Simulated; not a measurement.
# Pb on the Sn site in SnO2: levels by LDA and G0W0

Wanted: localised states, quasiparticle levels and excitons of Pb on the Sn site in SnO2.

Program: an electronic-structure code. Level of theory: LDA, HSE06 and G0W0 in a supercell, plane waves, PAW. Results are calculated unless marked as measured.

**1. Starting point**

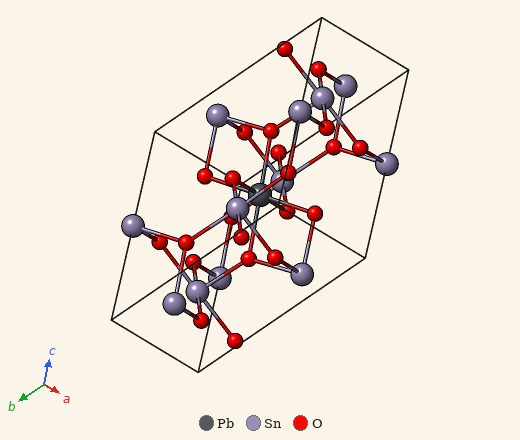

The starting structure, seen from a free direction (lead dark grey, tin purple, oxygen red). Some periodic images of atoms are drawn too.

The cell holds 24 atoms: 1 Pb, 7 Sn and 16 O. Cell: a = 6.701 Å, b = 6.701 Å, c = 7.941 Å, α = 115.0°, β = 65.0°, γ = 90.0°. It derives from SnO2. Nearest the centre at fractional (0.000, 0.000, 0.000): Pb1 at 0.00 Å, O17 at 2.10 Å, O9 at 2.10 Å, O15 at 2.13 Å, O22 at 2.13 Å, O23 at 2.13 Å, O14 at 2.13 Å, Sn4 at 3.22 Å.

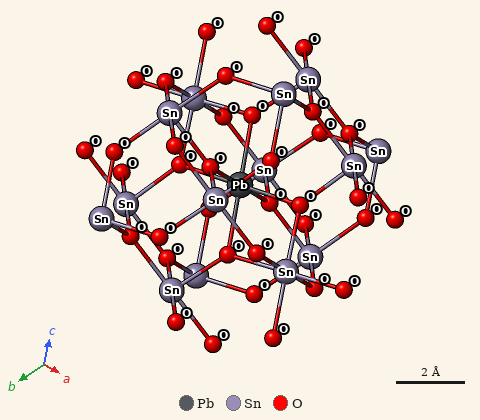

The atoms within 5 Å of the centre.

The structure was relaxed with LDA (ions only). The runs that relaxed it are not among those shown. Spin-orbit coupling is left out unless a step names it.

**2. The perfect supercell: LDA**

This step: DFT, LDA, plane waves, PAW; PAW set soft_1.

The input, input.yaml:

```yaml
crystal:
  lattice:
    - [-4.738, -4.738, 0.0]
    - [-4.738, 4.738, 0.0]
    - [0.0, -4.738, -6.373]
  atoms:
    - { symbol: Sn, position: [0.0, 0.0, 0.0] }
    - { symbol: Sn, position: [0.25, 0.75, 0.5] }
    - { symbol: Sn, position: [0.5, 0.5, 0.0] }
    - { symbol: Sn, position: [0.75, 0.25, 0.5] }
    - { symbol: Sn, position: [0.625, 0.875, 0.75] }
    - { symbol: Sn, position: [0.875, 0.625, 0.25] }
    - { symbol: Sn, position: [0.125, 0.375, 0.75] }
    - { symbol: Sn, position: [0.375, 0.125, 0.25] }
    - { symbol: O, position: [0.6938806991, 0.0, 0.0] }
    - { symbol: O, position: [0.9438806991, 0.75, 0.5] }
    - { symbol: O, position: [0.1938806991, 0.5, 0.0] }
    - { symbol: O, position: [0.4438806991, 0.25, 0.5] }
    - { symbol: O, position: [0.625, 0.1811193009, 0.75] }
    - { symbol: O, position: [0.875, 0.9311193009, 0.25] }
    - { symbol: O, position: [0.125, 0.6811193009, 0.75] }
    - { symbol: O, position: [0.375, 0.4311193009, 0.25] }
    - { symbol: O, position: [0.3061193009, 0.0, 0.0] }
    - { symbol: O, position: [0.5561193009, 0.75, 0.5] }
    - { symbol: O, position: [0.8061193009, 0.5, 0.0] }
    - { symbol: O, position: [0.0561193009, 0.25, 0.5] }
    - { symbol: O, position: [0.625, 0.5688806991, 0.75] }
    - { symbol: O, position: [0.875, 0.3188806991, 0.25] }
    - { symbol: O, position: [0.125, 0.0688806991, 0.75] }
    - { symbol: O, position: [0.375, 0.8188806991, 0.25] }
kpoints:
  mp_grid: { grid: [3, 3, 2] }
hamiltonian:
  xc: lda
  pseudopotentials: { kind: paw, paw: { folder: soft_1 }, xc_functional: pbe }
scf:
  occupations: { method: fixed }
  n_extra_bands: 11
output:
  eigenvalues: true
```

The run is started by

```
dft run input.yaml --threads 8 --pin off --max-ram 17510MiB --backend cpu --events-out ev --progress --plain --runs-dir out
```

Numbers of over 12 decimals in the logs are rounded to 6 here.

Log:

```text
[...]
--- Band table (eV; the first three rows and the last of 8) ---
  k-point 0: bands = [... 100 lower, 8.3195, 8.3982, 8.3983, 9.1999, 10.3179, 14.1551, 14.1551, 14.1551, ... 7 higher]
  k-point 1: bands = [... 100 lower, 8.3551, 8.3551, 8.6842, 8.6842, 12.8764, 12.8764, 13.8576, 13.8576, ... 7 higher]
  k-point 2: bands = [... 100 lower, 8.4073, 8.4888, 8.6431, 8.9421, 11.7816, 13.5966, 14.1559, 14.5230, ... 7 higher]
  k-point 7: bands = [... 100 lower, 8.4535, 8.4810, 8.4810, 8.7433, 12.4771, 14.0808, 14.0808, 14.5709, ... 7 higher]
[key lines of the parts left out:]
SCF converged after 8 iterations
Free energy (F): -55922.147032 eV
Fermi energy:    9.199857 eV
```

The job ended after 3.5 s (8 threads of Intel Xeon at 2.70GHz, shared host; peak memory 1.5 GiB).

This step gave:

* gap: 1.118 eV
* valence top at: k = Γ
* conduction bottom at: k = Γ
* least direct gap: 1.118 eV

In a supercell the zone is folded, so edges from different points of the primitive zone can meet at one k.

**3. The perfect supercell: G0W0**

Now the one-shot GW correction: screening in the RPA, then the self-energy of the levels asked for. This step takes PAW set soft_1 files.

This step: G0W0 on LDA, plane waves, PAW; PAW set soft_1.

input.yaml, as its differences from that of step 2:

```diff
@@ -37,4 +37,7 @@
   occupations: { method: fixed }
-  n_extra_bands: 11
-output:
-  eigenvalues: true
+gw:
+  n_empty_bands: 340
+  ecut_chi: 90.0
+  qp_bands: [v5, c5]
+  qp_kpoints: band_edges
+  screening: { model: contour_deformation }
```

Log:

```text
[...]
Crystal: 24 atoms, lattice volume = 286.130 Å³
Basis set: ecut = 420 eV, 5597 PW (Γ)
Bands: 128, of which v1, the nominal top of the filled ones, is band 104 counted from 1 (103 counted from 0)
Symmetry: 16 space group operations
k-points: 8 of 18
[...]
0   107     14.1551   -14.5391    -3.9791   -20.4013  0.7988    16.0913    16.0381  root
[...]
7   106     14.0808   -15.0253    -3.8355   -20.6726  0.7941    15.9450    15.8927  root
     7   107     14.0808   -15.0253    -3.8355   -20.6726  0.7941    15.9450    15.8927  root
     7   108     14.5709   -14.0355    -4.0318   -19.8528  0.7944    16.4110    16.3565  root
     7   109     14.7389   -14.5287    -4.1385   -20.6005  0.7927    16.7349    16.6722  root
[key lines of the parts left out:]
SCF converged after 8 iterations
Free energy (F): -55922.147032 eV
Fermi energy:    9.199855 eV
```

The job ended after 4.6 min (8 threads; peak memory 4.1 GiB).

Numbers from this step:

```
bands summed                                 : 444
RPA ε∞ on this mesh (eigenvalues)            : 4.701, 4.711, 4.860
plane waves in the screening matrix          : 541
G0W0 gap on the mesh                         : 2.778 eV
k of the valence top                         : 0, 0, 0
k of the conduction bottom                   : 0, 0, 0
starting gap on the mesh                     : 1.118 eV
least direct G0W0 gap on the computed points : 2.778 eV
```

The gap on the mesh goes from 1.12 eV to 2.78 eV, a correction of +1.66 eV. Between the two edge states, bare exchange in place of the xc potential would open the gap by 10.34 eV, and correlation takes back 8.68 eV.

**4. The perfect supercell: HSE06**

HSE06 mixes in a quarter of exact exchange at short range. Exchange couples all pairs of k points, which makes a full band path dear, so levels are read on the mesh and at chosen points.

This step: DFT, HSE06, plane waves, PAW; PAW set soft_1.

input.yaml, as its differences from that of step 3:

```diff
@@ -33,11 +33,12 @@
 hamiltonian:
-  xc: lda
-  pseudopotentials: { kind: paw, paw: { folder: soft_1 }, xc_functional: pbe }
+  xc: hse06
+  pseudopotentials: { kind: paw, paw: { folder: soft_1 } }
 scf:
   occupations: { method: fixed }
-gw:
-  n_empty_bands: 340
-  ecut_chi: 90.0
-  qp_bands: [v5, c5]
-  qp_kpoints: band_edges
-  screening: { model: contour_deformation }
+  n_extra_bands: 7
+output:
+  eigenvalues: true
+  write_density: true
+  write_potential: true
+  elf: true
+  volumetric_format: npy
```

Log:

```text
[...]
davidson cushion auto → on  (no smearing: the cushion is to keep the highest requested band from converging to the state above it; pin scf.eigensolver.cushion to override)
Crystal: 24 atoms, lattice volume = 286.130 Å³
Basis set: ecut = 420 eV, 5597 PW (Γ)
Bands: 111, of which v1, the nominal top of the filled ones, is band 104 counted from 1 (103 counted from 0)
Symmetry: 16 space group operations
k-points: 8 of 18
[...]
Fermi energy:    8.224063 eV
[...]
--- Band table (eV; the first three rows and the last of 8) ---
  k-point 0: bands = [... 100 lower, 7.4585, 7.5072, 7.5075, 8.2241, 11.2422, 15.4056, 15.4056, 15.4056, ... 3 higher]
  k-point 1: bands = [... 100 lower, 7.4197, 7.4197, 7.6889, 7.6889, 13.9126, 13.9126, 15.0744, 15.0744, ... 3 higher]
  k-point 2: bands = [... 100 lower, 7.5028, 7.5300, 7.7181, 7.9775, 12.6942, 14.7390, 15.3904, 15.8018, ... 3 higher]
  k-point 7: bands = [... 100 lower, 7.5440, 7.5575, 7.5926, 7.7844, 13.4515, 15.2737, 15.2737, 15.7966, ... 3 higher]
[key lines of the parts left out:]
Free energy (F): -57302.818510 eV
```

Elapsed: 53 s, on 8 threads; peak memory 4.8 GiB; 5.9 min of CPU time.

This step gave:

```
gap                  : 3.018 eV
valence top at       : k = Γ
conduction bottom at : k = Γ
least direct gap     : 3.018 eV
```

The gap stands +1.90 eV against LDA.

**5. Is the closed shell lowest? The triplet at this geometry**

This step: DFT, LDA, plane waves, PAW; PAW set soft_1.

The input, input.yaml:

```yaml
crystal:
  lattice:
    - [-4.738, -4.738, 0.0]
    - [-4.738, 4.738, 0.0]
    - [0.0, -4.738, -6.373]
  atoms:
    - { symbol: Pb, position: [0.0, 0.0, 0.0] }
    - { symbol: Sn, position: [0.2523693599, 0.7476306401, 0.4952612802] }
    - { symbol: Sn, position: [0.5, 0.5, 0.0] }
    - { symbol: Sn, position: [0.7476306401, 0.2523693599, 0.5047387198] }
    - { symbol: Sn, position: [0.6263836091, 0.8736163909, 0.7472327818] }
    - { symbol: Sn, position: [0.8744155363, 0.6255844637, 0.2511689275] }
    - { symbol: Sn, position: [0.1255844637, 0.3744155363, 0.7488310725] }
    - { symbol: Sn, position: [0.3736163909, 0.1263836091, 0.2527672182] }
    - { symbol: O, position: [0.6867485592, 0.0, 0.0] }
    - { symbol: O, position: [0.9444633115, 0.7501451925, 0.500290385] }
    - { symbol: O, position: [0.1930434221, 0.5, 0.0] }
    - { symbol: O, position: [0.4447536965, 0.2498548075, 0.499709615] }
    - { symbol: O, position: [0.6240086111, 0.1818426296, 0.7519827779] }
    - { symbol: O, position: [0.8688571995, 0.9329674092, 0.2622856011] }
    - { symbol: O, position: [0.1311428005, 0.6706818082, 0.7377143989] }
    - { symbol: O, position: [0.3759913889, 0.4298598517, 0.2480172221] }
    - { symbol: O, position: [0.3132514408, 0.0, 0.0] }
    - { symbol: O, position: [0.5552463035, 0.7501451925, 0.500290385] }
    - { symbol: O, position: [0.8069565779, 0.5, 0.0] }
    - { symbol: O, position: [0.0555366885, 0.2498548075, 0.499709615] }
    - { symbol: O, position: [0.6240086111, 0.5701401483, 0.7519827779] }
    - { symbol: O, position: [0.8688571995, 0.3293181918, 0.2622856011] }
    - { symbol: O, position: [0.1311428005, 0.0670325908, 0.7377143989] }
    - { symbol: O, position: [0.3759913889, 0.8181573704, 0.2480172221] }
kpoints:
  mp_grid: { grid: [3, 3, 2] }
hamiltonian:
  xc: lda
  pseudopotentials: { kind: paw, paw: { folder: soft_1 }, xc_functional: pbe }
scf:
  occupations: { method: fermi_dirac, width: 0.01 }
  n_extra_bands: 12
output:
  eigenvalues: true
magnetization:
  spin_polarized: true
  initial_magnetization: 2.0
  spin_locking: { lock_magnetization: hard }
```

Log:

```text
[...]
k-point 0 ↑: bands = [... 100 lower, 8.4134, 8.4231, 8.5322, 9.1602, 10.2571, 13.1806, 14.3415, 14.4122, ... 9 higher]
  k-point 1 ↑: bands = [... 100 lower, 8.3975, 8.4301, 8.6433, 8.6819, 12.2457, 13.0781, 13.4696, 14.0769, ... 9 higher]
  k-point 2 ↑: bands = [... 100 lower, 8.4057, 8.4838, 8.6399, 8.9106, 11.6166, 13.1041, 14.1506, 14.5987, ... 9 higher]
  k-point 9 ↓: bands = [... 100 lower, 8.6648, 8.7096, 8.8216, 8.9313, 12.4782, 13.6717, 14.3908, 14.6783, ... 9 higher]
[key lines of the parts left out:]
SCF converged after 15 iterations
Magnetization: 2.0000 μB (105.0000 up, 103.0000 down)
Free energy (F): -61640.768831 eV
Fermi energy:    10.828312 (↑ 12.923259, ↓ 8.887486) eV
```

The job ended after 14 s (8 threads; peak memory 1.8 GiB).

**6. The defect cell: LDA**

input.yaml, as its differences from that of step 5:

```diff
@@ -36,9 +36,17 @@
 scf:
-  occupations: { method: fermi_dirac, width: 0.01 }
-  n_extra_bands: 12
+  occupations: { method: fixed }
+  n_extra_bands: 11
 output:
   eigenvalues: true
-magnetization:
-  spin_polarized: true
-  initial_magnetization: 2.0
-  spin_locking: { lock_magnetization: hard }
+  band_densities:
+    - { bands: [v5, v5] }
+    - { bands: [v4, v4] }
+    - { bands: [v3, v3] }
+    - { bands: [v2, v2] }
+    - { bands: [v1, v1] }
+    - { bands: [c1, c1] }
+    - { bands: [c2, c2] }
+    - { bands: [c3, c3] }
+    - { bands: [c4, c4] }
+    - { bands: [c5, c5] }
+  volumetric_format: npy
```

Log:

```text
[...]
Crystal: 24 atoms, lattice volume = 286.130 Å³
Basis set: ecut = 420 eV, 5597 PW (Γ)
Bands: 115, of which v1, the nominal top of the filled ones, is band 104 counted from 1 (103 counted from 0)
Symmetry: 2 space group operations
k-points: 10 of 18
[...]
SCF iter   1: F=—  HF=-61647.411733 eV  |F-HF|=—  |Δ(HF+E_count)|=         —  Δρ=7.25e-2  dr2=1.25e1  ethr=3.10e-3  ⟨swp⟩=4.6  Hψ=4287  notcnv=0  defer=85
[...]
SCF iter  11: F=-61643.851466 eV  HF=-61643.851466 eV  |F-HF|=3.76e-8  |Δ(HF+E_count)|=   1.34e-8  Δρ=4.88e-6  dr2=5.59e-8  ethr=4.81e-11  ⟨swp⟩=4.0  Hψ=2795  notcnv=0
SCF 1 converged in 11 iterations: F = -61643.851466 eV  dr2 = 5.59e-8
[...]
SCF converged after 11 iterations
Free energy (F): -61643.851466 eV
[...]
Internal energy: -61643.851466 eV  (E = F + TS)
E sigma→0 (E₀):  -61643.851466 eV
Fermi energy:    9.356286 eV
[...]
--- Band table (eV; the first three rows and the last of 10) ---
  k-point 0: bands = [... 100 lower, 8.5564, 8.5606, 8.6465, 9.3563, 10.2564, 13.1106, 14.3988, 14.4621, ... 7 higher]
  k-point 1: bands = [... 100 lower, 8.5460, 8.6058, 8.7883, 8.9007, 12.1541, 13.1449, 13.5212, 14.1305, ... 7 higher]
  k-point 2: bands = [... 100 lower, 8.5581, 8.6587, 8.8070, 9.0989, 11.5976, 13.0833, 14.2085, 14.6582, ... 7 higher]
  k-point 9: bands = [... 100 lower, 8.6547, 8.6683, 8.7024, 8.9111, 12.2835, 13.4918, 14.3581, 14.6554, ... 7 higher]
--- Band densities, each state counted as filled ---
  window                                       electrons  max residual (eV)  cut levels
  bands: [v5, v5]                               2.000000             1.5e-5           0
  bands: [v4, v4]                               2.000000             1.5e-5           0
  bands: [v3, v3]                               2.000000             2.5e-5           0
  bands: [v2, v2]                               2.000000             2.4e-5           0
  bands: [v1, v1]                               2.000000             2.5e-5           0
  bands: [c1, c1]                               2.000000             7.4e-7           0
  bands: [c2, c2]                               2.000000             1.1e-6           0
  bands: [c3, c3]                               2.000000             1.7e-6           0
  bands: [c4, c4]                               2.000000             1.2e-6           0
  bands: [c5, c5]                               2.000000             1.4e-6           0
```

The job ended after 10 s (8 threads; peak memory 1.7 GiB).

This step gave:

```
highest filled to lowest empty level : 0.9001 eV
highest filled level at              : k = Γ
lowest empty level at                : k = Γ
least direct gap                     : 0.9001 eV
```

Levels on the run's own zero; densities are means over the k mesh. Frontier bands, by row:

| band | lowest (eV) | highest (eV) | share of its density within 3 A of the centre | share of the cell's volume | participation ratio |
| --- | --- | --- | --- | --- | --- |
| v5 | 8.493 | 8.572 | 0.4359 | 0.3954 | 0.1054 |
| v4 | 8.546 | 8.667 | 0.4229 | 0.3954 | 0.1097 |
| v3 | 8.561 | 8.701 | 0.3587 | 0.3954 | 0.1106 |
| v2 | 8.646 | 8.854 | 0.4726 | 0.3954 | 0.108 |
| v1 | 8.812 | 9.356 | 0.3678 | 0.3954 | 0.0892 |
| c1 | 10.26 | 12.67 | 0.6323 | 0.3954 | 0.1112 |
| c2 | 13.08 | 13.83 | 0.4677 | 0.3954 | 0.187 |
| c3 | 13.52 | 14.72 | 0.3088 | 0.3954 | 0.2295 |
| c4 | 14.02 | 14.72 | 0.2713 | 0.3954 | 0.2273 |
| c5 | 14.13 | 14.97 | 0.2882 | 0.3954 | 0.2307 |

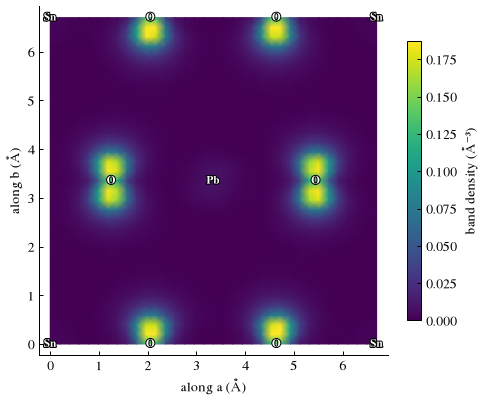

Band density in the ab plane at fractional z = 0.000, through the centre, with atoms of Pb and Sn and O within 0.45 Å of it.

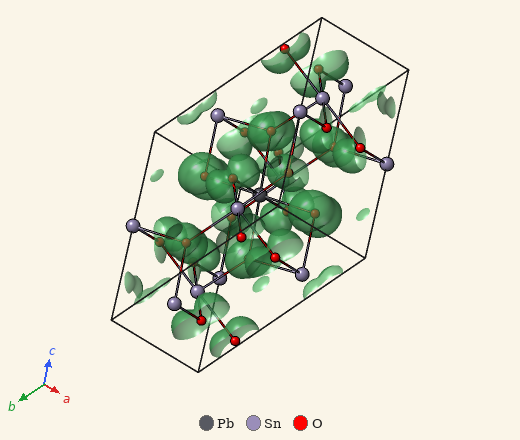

Surface of band density = 0.015 Å⁻³, which holds about 70 % of the integral of its size.

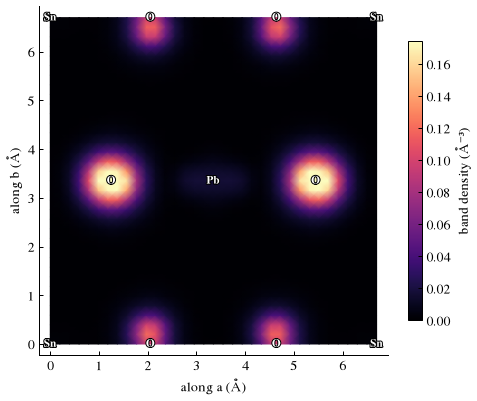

Band density in the ab plane at fractional z = 0.000, through the centre, with atoms of Pb and Sn and O within 0.45 Å of it.

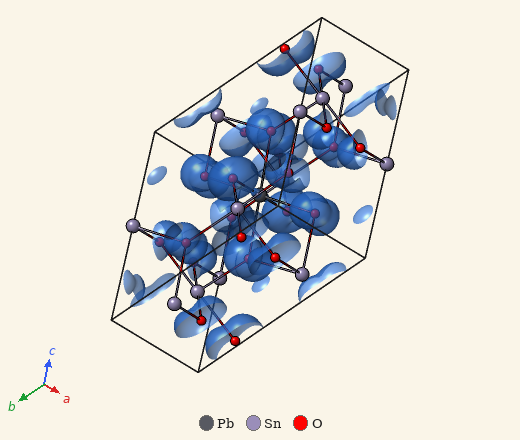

Surface of band density = 0.015 Å⁻³, which holds about 70 % of the integral of its size.

The triplet lies +3.08 eV from this closed shell.

(Part 1 of 2 ends here.)

[Paths, hosts, dates, memory and timing lines, banners, echoed tables and standing remarks are left out of the program output.]

[Logs are printed without paths, hosts, clocks, repeated set-up lines and the standing remarks that a program may print on its own settings, such as how far it seeks lower states.]

[Runs of the session that timed out or met a known fault of the program may be left out.]

[Cells called generated may have been cut or substituted from an entry of the Crystallography Open Database or the Materials Project.]

[Hosts, paths, dates, database ids (printed as entryN), source tags and the programs' standing remarks are cut or masked in the printed files.]
